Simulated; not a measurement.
**Geometry relaxation, with input and output: Ga₄As₄HC (part 1 of 4)**

System: Ga₄As₄HC (slab, 10 atoms in the cell).
Method: DFT PBEsol, scalar-relativistic, plane waves, PAW, spin-polarised.

The structure derives from an entry of the Crystallography Open Database. The input holds or restrains some coordinates. Forces given for the steps count only the free coordinates. It belongs to a series of runs on one base structure; here: CH put at a hollow As-As-Ga site. Figures and captions count atoms from 1; the log counts them from 0 in places.

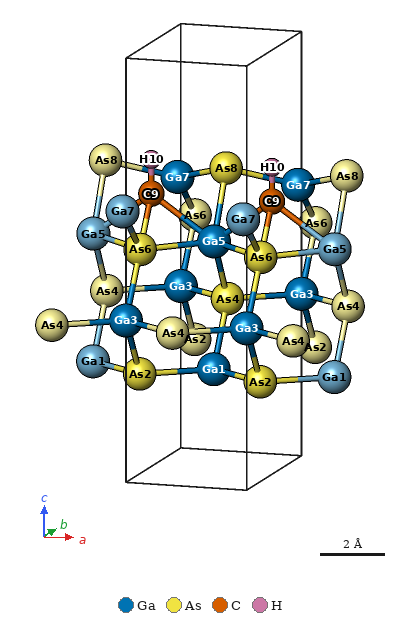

*The structure as given in the input (ball-and-stick view of the cell of the calculation, with the vacuum cut short, seen slightly off an axis; neighbours outside the cell are drawn fainter; atoms are numbered from 1 in the order of the input). An atom can appear more than once, as a periodic image.*

**Input**
```yaml
crystal:
  lattice:
    - [4.0010046533, 0.0, 0.0]
    - [0.0, 5.6582750437, 0.0]
    - [0.0, 0.0, 26.1015069799]
  atoms:
    - { symbol: Ga, position: [0.5, 0.5, 0.3256516953] }
    - { symbol: As, position: [0.0, 0.25, 0.3256516953] }
    - { symbol: Ga, position: [0.0, 0.0, 0.4022948688] }
    - { symbol: As, position: [0.5, 0.75, 0.4022948688] }
    - { symbol: Ga, position: [0.5, 0.50524586, 0.4833096523] }
    - { symbol: As, position: [0.0, 0.2576007517, 0.4790114682] }
    - { symbol: Ga, position: [0.0, -0.0621054565, 0.5396797168] }
    - { symbol: As, position: [0.5, 0.7252139246, 0.5645668965] }
    - { symbol: C, position: [0.0, 0.4627741309, 0.5392810002], spin: 1.0 }
    - { symbol: H, position: [0.0, 0.4627741309, 0.5814241608] }
basis:
  ecutwfc: 420
kpoints:
  mp_grid: { grid: [7, 5, 1] }
hamiltonian:
  xc: pbesol
scf:
  occupations: { method: gaussian, width: 0.05 }
output:
  forces: true
  eigenvalues: true
  populations: true
  write_density: true
  write_potential: true
  elf: true
  volumetric_format: npy
magnetization:
  spin_polarized: true
relax:
  adjacent_minimum: "off"
  f_tol: 0.03
  max_steps: 70
  constraints: [{ sites: [0, 1, 2, 3] }]
efield:
  axis: 3
  dipole_correction: true
  ramp_width: 0.04
```

Launch command:
```bash
dft run input.yaml --threads 2 --pin off --max-ram 5120MiB --backend cpu --events-out ev --progress --plain --runs-dir out
```

**Log**
```
Engine: dft, x86_64-unknown-linux-gnu
Pseudopotentials: kind: paw
Pseudopotential: Ga, paw, valence charge 13, recommended cutoff 420 eV (normal), Ga.paw
Pseudopotential: As, paw, valence charge 15, recommended cutoff 420 eV (normal), As.paw
Pseudopotential: C, paw, valence charge 4, recommended cutoff 420 eV (normal), C.paw
Pseudopotential: H, paw, valence charge 1, recommended cutoff 420 eV (normal), H.paw
Functional definition: PBEsol
  exchange = pbesol_x
  correlation = pbesol_c
Crystal: 10 atoms, lattice volume = 590.906 Å³
Basis set: ecut = 420 eV, 11613 PW (Γ), exchange–correlation on 54×80×360 points (8 copies of the dense FFT grid, shifted against one another)
Bands: 71, of which v1, the nominal top of the filled ones, is band 59 counted from 1 (58 counted from 0)
Symmetry: 2 space group operations
k-points: 12 of 35 (time reversal used)
Non-local potential: Ga, projectors of the file, l = 0: 2, l = 1: 2, l = 2: 3, l = 3: 1
Non-local potential: As, projectors of the file, l = 0: 2, l = 1: 2, l = 2: 3, l = 3: 1
Non-local potential: C, projectors of the file, l = 0: 2, l = 1: 2, l = 2: 1
Non-local potential: H, projectors of the file, l = 0: 2, l = 1: 1
PAW form: soft (Blöchl's): semilocal exchange-correlation on the pseudo side does not see the compensation charge
PAW frozen core: Ga, regenerated for the run's functional, and the local potential with it (the file was generated under x = pbe(κ = 0.804, μ = 0.2195149727645171), c = pbe(β = 0.06672455060314922))
PAW frozen core: As, regenerated for the run's functional, and the local potential with it (the file was generated under x = pbe(κ = 0.804, μ = 0.2195149727645171), c = pbe(β = 0.06672455060314922))
PAW frozen core: C, regenerated for the run's functional, and the local potential with it (the file was generated under x = pbe(κ = 0.804, μ = 0.2195149727645171), c = pbe(β = 0.06672455060314922))
PAW one-centre angular grid: Ga, 590 points (default); XC on 64 Gauss nodes
PAW one-centre angular grid: As, 590 points (default); XC on 64 Gauss nodes
PAW one-centre angular grid: C, 110 points (default); XC on 64 Gauss nodes
PAW one-centre angular grid: H, 110 points (default); XC on 64 Gauss nodes
Initial density: superposition of atomic densities (neutral atoms: chi_scale 0, normalization atom)
Starting moments: Σ|m| = 1 μB on 1 of 10 sites
Initial wavefunctions: pseudopotential atomic-orbital guess
Functional: x = pbesol(κ = 0.804, μ = 0.12345679012345678), c = pbesol(β = 0.046)
SCF iter   1: F=—  HF=-34484.482106 eV  |F-HF|=—  |Δ(HF+E_count)|=         —  Δρ=2.03e-2 (↑1.31e-2 ↓2.03e-2)  dr2=1.36e1  dr2_m=1.38e-1  M=0.188 μB ∫|m|=0.426 μB  β_m=0.30  ethr=3.10e-3  p=-0.000 e·Å  D=-5.99e-6 V/Å  ΔV_dip=0.00 eV  dr2_dipole=7.73e-1  V_vac-E_F(+/−)=6.06/6.06 eV  ⟨swp⟩=6.7  Hψ=6876  notcnv=0  defer=15
efield: sawtooth ramp at fractional position 0.9335 (placed from the atoms, in the widest stretch of the axis that holds none; the zero of the levels goes with the place), width 0.0400; the density the first Hamiltonian is built on has a dipole p = -0.000 e·Å; the dipole correction subtracts the counter field D = -5.99e-6 V/Å, which shifts the + side's vacuum level by +0.00 eV against the − side's; the planar-averaged density in the ramp window peaks in size at 5.7e-6 e/Å³
preconditioner: auto → LDOS  [metal: Δε(μ)=0.028 eV  Ē_g=13.358 eV  σ=0.050 eV  W_gap=0.30  n_scr=96 (ndim 8)  ℏωp=13.4 eV  f_vac=0.631  D(μ)=3.78/eV (n_scr^D=8)]
spin=Collinear: LDOS preconditioning applied to the charge; magnetization (m = ρ↑ − ρ↓) channel mixes plain (no charge-response kernel on spin).
SCF iter   2: F=—  HF=-34483.178058 eV  |F-HF|=—  |Δ(HF+E_count)|=    1.30e0  Δρ=1.46e-2 (↑9.45e-3 ↓1.46e-2)  dr2=6.93e0  dr2_m=6.63e-2  M=0.227 μB ∫|m|=0.361 μB  β_m=0.30  ethr=3.10e-3  p=-0.042 e·Å  D=-1.29e-2 V/Å  ΔV_dip=0.34 eV  dr2_dipole=2.89e-1  V_vac-E_F(+/−)=5.44/5.11 eV  ⟨swp⟩=2.4  Hψ=2146  notcnv=0  defer=144  κ⁻¹=1.0e0(r=1)
SCF iter   3: F=—  HF=-34482.405090 eV  |F-HF|=—  |Δ(HF+E_count)|=   7.73e-1  Δρ=6.44e-3 (↑5.86e-3 ↓6.44e-3)  dr2=3.29e0  dr2_m=3.53e-2  M=0.299 μB ∫|m|=0.368 μB  β_m=0.30  ethr=3.10e-3  p=-0.083 e·Å  D=-2.55e-2 V/Å  ΔV_dip=0.66 eV  dr2_dipole=8.88e-1  V_vac-E_F(+/−)=4.50/3.84 eV  ⟨swp⟩=3.5  Hψ=2287  notcnv=0  defer=144  κ⁻¹=1.5e-2(r=2)
SCF iter   4: F=—  HF=-34482.391218 eV  |F-HF|=—  |Δ(HF+E_count)|=   1.39e-2  Δρ=6.07e-3 (↑5.17e-3 ↓6.07e-3)  dr2=1.94e0  dr2_m=1.71e-2  M=0.458 μB ∫|m|=0.492 μB  β_m=0.30  ethr=2.81e-3  p=-0.076 e·Å  D=-2.32e-2 V/Å  ΔV_dip=0.61 eV  dr2_dipole=3.23e-1  V_vac-E_F(+/−)=4.60/3.99 eV  ⟨swp⟩=1.2  Hψ=1987  notcnv=0  defer=136  κ⁻¹=6.5e-4(r=3)
SCF iter   5: F=—  HF=-34482.299940 eV  |F-HF|=—  |Δ(HF+E_count)|=   9.13e-2  Δρ=4.95e-3 (↑3.56e-3 ↓4.95e-3)  dr2=9.90e-1  dr2_m=9.04e-3  M=0.441 μB ∫|m|=0.469 μB  β_m=0.30  ethr=1.66e-3  p=-0.025 e·Å  D=-7.77e-3 V/Å  ΔV_dip=0.20 eV  dr2_dipole=1.69e-4  V_vac-E_F(+/−)=4.37/4.17 eV  ⟨swp⟩=2.0  Hψ=1695  notcnv=0  defer=138  κ⁻¹=2.0e-4(r=4)
SCF iter   6: F=—  HF=-34482.220959 eV  |F-HF|=—  |Δ(HF+E_count)|=   7.90e-2  Δρ=3.28e-3 (↑3.28e-3 ↓2.63e-3)  dr2=8.43e-1  dr2_m=7.22e-3  M=0.452 μB ∫|m|=0.480 μB  β_m=0.30  ethr=8.46e-4  p=0.006 e·Å  D=1.93e-3 V/Å  ΔV_dip=-0.05 eV  dr2_dipole=1.76e-1  V_vac-E_F(+/−)=3.95/4.00 eV  ⟨swp⟩=3.0  Hψ=2147  notcnv=0  defer=147  κ⁻¹=8.2e-5(r=5)
SCF iter   7: F=—  HF=-34482.148276 eV  |F-HF|=—  |Δ(HF+E_count)|=   7.27e-2  Δρ=2.04e-3 (↑1.14e-3 ↓2.04e-3)  dr2=1.33e-1  dr2_m=8.02e-3  M=0.286 μB ∫|m|=0.319 μB  β_m=0.30  ethr=7.21e-4  p=0.051 e·Å  D=1.57e-2 V/Å  ΔV_dip=-0.41 eV  dr2_dipole=3.44e-2  V_vac-E_F(+/−)=4.02/4.43 eV  ⟨swp⟩=2.2  Hψ=2082  notcnv=0  defer=156  κ⁻¹=7.5e-5(r=6)
SCF iter   8: F=—  HF=-34482.149246 eV  |F-HF|=—  |Δ(HF+E_count)|=   9.70e-4  Δρ=1.42e-3 (↑8.95e-4 ↓1.42e-3)  dr2=5.05e-2  dr2_m=5.62e-3  M=0.273 μB ∫|m|=0.303 μB  β_m=0.30  ethr=1.14e-4  p=0.051 e·Å  D=1.57e-2 V/Å  ΔV_dip=-0.41 eV  dr2_dipole=1.58e-2  V_vac-E_F(+/−)=4.04/4.45 eV  ⟨swp⟩=2.0  Hψ=2491  notcnv=0  defer=156  κ⁻¹=5.1e-5(r=7)
SCF iter   9: F=—  HF=-34482.148702 eV  |F-HF|=—  |Δ(HF+E_count)|=   5.45e-4  Δρ=8.96e-4 (↑8.04e-4 ↓8.96e-4)  dr2=2.49e-3  dr2_m=3.46e-3  M=0.288 μB ∫|m|=0.312 μB  β_m=0.30  ethr=4.32e-5  p=0.043 e·Å  D=1.30e-2 V/Å  ΔV_dip=-0.34 eV  dr2_dipole=3.79e-4  V_vac-E_F(+/−)=4.04/4.38 eV  ⟨swp⟩=1.5  Hψ=1573  notcnv=0  defer=156  κ⁻¹=3.2e-5(r=8)
SCF iter  10: F=—  HF=-34482.150888 eV  |F-HF|=—  |Δ(HF+E_count)|=   2.19e-3  Δρ=7.23e-4 (↑6.61e-4 ↓7.23e-4)  dr2=9.00e-4  dr2_m=2.52e-3  M=0.275 μB ∫|m|=0.298 μB  β_m=0.30  ethr=2.13e-6  p=0.040 e·Å  D=1.24e-2 V/Å  ΔV_dip=-0.32 eV  dr2_dipole=2.67e-4  V_vac-E_F(+/−)=4.05/4.37 eV  ⟨swp⟩=2.0  Hψ=2142  notcnv=0  defer=156  κ⁻¹=3.7e-6(r=8)
SCF iter  11: F=—  HF=-34482.152213 eV  |F-HF|=—  |Δ(HF+E_count)|=   1.32e-3  Δρ=6.08e-4 (↑5.45e-4 ↓6.08e-4)  dr2=1.91e-4  dr2_m=1.79e-3  M=0.268 μB ∫|m|=0.290 μB  β_m=0.30  ethr=7.69e-7  p=0.038 e·Å  D=1.16e-2 V/Å  ΔV_dip=-0.30 eV  dr2_dipole=4.43e-5  V_vac-E_F(+/−)=4.06/4.36 eV  ⟨swp⟩=2.0  Hψ=1964  notcnv=0  defer=156  κ⁻¹=3.5e-6(r=8)
SCF iter  12: F=—  HF=-34482.153059 eV  |F-HF|=—  |Δ(HF+E_count)|=   8.46e-4  Δρ=5.00e-4 (↑4.77e-4 ↓5.00e-4)  dr2=4.53e-5  dr2_m=1.29e-3  M=0.262 μB ∫|m|=0.282 μB  β_m=1.20  ethr=1.64e-7  p=0.037 e·Å  D=1.12e-2 V/Å  ΔV_dip=-0.29 eV  dr2_dipole=4.21e-6  V_vac-E_F(+/−)=4.06/4.35 eV  ⟨swp⟩=2.0  Hψ=1999  notcnv=0  defer=156
Mixer restart at iter 12: flushing history
spin-set hold released at iteration 12 (site moments contracting): the magnetisation degrees of freedom join the quasi-Newton model from the next iteration; the mixer history was flushed
SCF iter  13: F=—  HF=-34482.154755 eV  |F-HF|=—  |Δ(HF+E_count)|=   1.70e-3  Δρ=2.66e-4 (↑1.67e-4 ↓2.66e-4)  dr2=7.57e-4  dr2_m=2.42e-4  M=0.231 μB ∫|m|=0.249 μB  β_m=0.41  ethr=1.92e-8  p=0.036 e·Å  D=1.12e-2 V/Å  ΔV_dip=-0.29 eV  dr2_dipole=2.34e-4  V_vac-E_F(+/−)=4.07/4.36 eV  ⟨swp⟩=25.1  Hψ=21950  notcnv=0
density mixer auto → msr1: a metal under ldos (density of states about μ 0.57 of a free-electron gas's, 96 screened modes)
SCF iter  14: F=—  HF=-34482.154969 eV  |F-HF|=—  |Δ(HF+E_count)|=   2.14e-4  Δρ=2.39e-4 (↑1.53e-4 ↓2.39e-4)  dr2=5.56e-4  dr2_m=2.02e-4  M=0.227 μB ∫|m|=0.244 μB  β_m=0.71  ethr=3.87e-8  p=0.036 e·Å  D=1.11e-2 V/Å  ΔV_dip=-0.29 eV  dr2_dipole=1.71e-4  V_vac-E_F(+/−)=4.07/4.36 eV  ⟨swp⟩=2.0  Hψ=1998  notcnv=0
SCF iter  15: F=—  HF=-34482.155426 eV  |F-HF|=—  |Δ(HF+E_count)|=   4.56e-4  Δρ=6.90e-5 (↑3.82e-5 ↓6.90e-5)  dr2=4.87e-5  dr2_m=1.48e-5  M=0.203 μB ∫|m|=0.217 μB  β_m=0.84  ethr=3.87e-8  p=0.035 e·Å  D=1.06e-2 V/Å  ΔV_dip=-0.28 eV  dr2_dipole=1.27e-5  V_vac-E_F(+/−)=4.08/4.36 eV  ⟨swp⟩=3.0  Hψ=2881  notcnv=0
SCF iter  16: F=—  HF=-34482.155471 eV  |F-HF|=—  |Δ(HF+E_count)|=   4.60e-5  Δρ=1.29e-5 (↑1.29e-5 ↓1.26e-5)  dr2=4.09e-6  dr2_m=3.58e-7  M=0.196 μB ∫|m|=0.210 μB  β_m=0.77  ethr=1.92e-8  p=0.035 e·Å  D=1.06e-2 V/Å  ΔV_dip=-0.28 eV  dr2_dipole=3.10e-7  V_vac-E_F(+/−)=4.08/4.35 eV  ⟨swp⟩=17.6  Hψ=17281  notcnv=0
SCF iter  17: F=—  HF=-34482.155472 eV  |F-HF|=—  |Δ(HF+E_count)|=   9.94e-7  Δρ=7.96e-6 (↑6.94e-6 ↓7.96e-6)  dr2=8.81e-7  dr2_m=1.87e-7  M=0.195 μB ∫|m|=0.210 μB  β_m=0.79  ethr=3.50e-9  p=0.035 e·Å  D=1.06e-2 V/Å  ΔV_dip=-0.28 eV  dr2_dipole=1.04e-8  V_vac-E_F(+/−)=4.08/4.35 eV  ⟨swp⟩=14.2  Hψ=15790  notcnv=0
SCF iter  18: F=—  HF=-34482.155473 eV  |F-HF|=—  |Δ(HF+E_count)|=   7.98e-7  Δρ=5.03e-6 (↑5.03e-6 ↓4.94e-6)  dr2=2.86e-7  dr2_m=9.14e-8  M=0.196 μB ∫|m|=0.210 μB  β_m=0.81  ethr=7.53e-10  p=0.035 e·Å  D=1.06e-2 V/Å  ΔV_dip=-0.28 eV  dr2_dipole=2.76e-8  V_vac-E_F(+/−)=4.08/4.35 eV  ⟨swp⟩=12.6  Hψ=12952  notcnv=0
SCF iter  19: F=—  HF=-34482.155474 eV  |F-HF|=—  |Δ(HF+E_count)|=   4.78e-7  Δρ=4.28e-6 (↑4.28e-6 ↓2.82e-6)  dr2=3.69e-7  dr2_m=5.81e-8  M=0.196 μB ∫|m|=0.211 μB  β_m=0.83  ethr=2.44e-10  p=0.035 e·Å  D=1.06e-2 V/Å  ΔV_dip=-0.28 eV  dr2_dipole=1.13e-7  V_vac-E_F(+/−)=4.08/4.35 eV  ⟨swp⟩=12.1  Hψ=12337  notcnv=0
SCF iter  20: F=—  HF=-34482.155474 eV  |F-HF|=—  |Δ(HF+E_count)|=   5.20e-7  Δρ=3.34e-6 (↑3.34e-6 ↓2.18e-6)  dr2=4.58e-7  dr2_m=3.50e-8  M=0.198 μB ∫|m|=0.213 μB  β_m=0.91  ethr=2.44e-10  p=0.035 e·Å  D=1.06e-2 V/Å  ΔV_dip=-0.28 eV  dr2_dipole=1.44e-7  V_vac-E_F(+/−)=4.08/4.35 eV  ⟨swp⟩=12.9  Hψ=12426  notcnv=0
SCF iter  21: F=-34482.155474 eV  HF=-34482.155475 eV  |F-HF|=1.36e-7  |Δ(HF+E_count)|=   2.45e-7  Δρ=2.58e-6 (↑2.58e-6 ↓1.66e-6)  dr2=1.67e-7  dr2_m=1.85e-8  M=0.199 μB ∫|m|=0.214 μB  ethr=2.44e-10  p=0.035 e·Å  D=1.06e-2 V/Å  ΔV_dip=-0.28 eV  dr2_dipole=5.28e-8  V_vac-E_F(+/−)=4.08/4.36 eV  ⟨swp⟩=11.0  Hψ=12054  notcnv=0
SCF 1 converged in 21 iterations: F = -34482.155474 eV  dr2 = 1.67e-7
  greatest PAW one-centre occupation: 0.999 electrons in one spin orbital (limit 2), on the As atom at site 7 (counted from 0), in its partial waves of l = 2
relax step   1: F+E_penalty+E_count = -34482.15547438 eV  Δ(F+E_penalty+E_count) = +0.000e0 eV  max|allowed force component| = 1.818e0 eV/Å  Δτ_max = 0.0000 Å  (21 SCF iters, dr2 threshold 2.25e-5 eV, accepted)
Initial density: handed on by an earlier stage of this run
Starting moments: Σ|m| = 1 μB on 1 of 10 sites; this step starts from the density that it was given
Initial wavefunctions: those handed on with the density
iter 1 solved again at ethr=2.24e-4 eV; its pass at ethr=3.10e-3 eV (dr2=2.62e-1 eV) is discarded
```

Time and hardware: the PBEsol relaxation behind this (10 atoms in its input) took 10 min on 2 threads of AMD EPYC 9R45 (Zen 5), with a peak memory of 1.4 GiB. The host was shared, and the program was a development build.
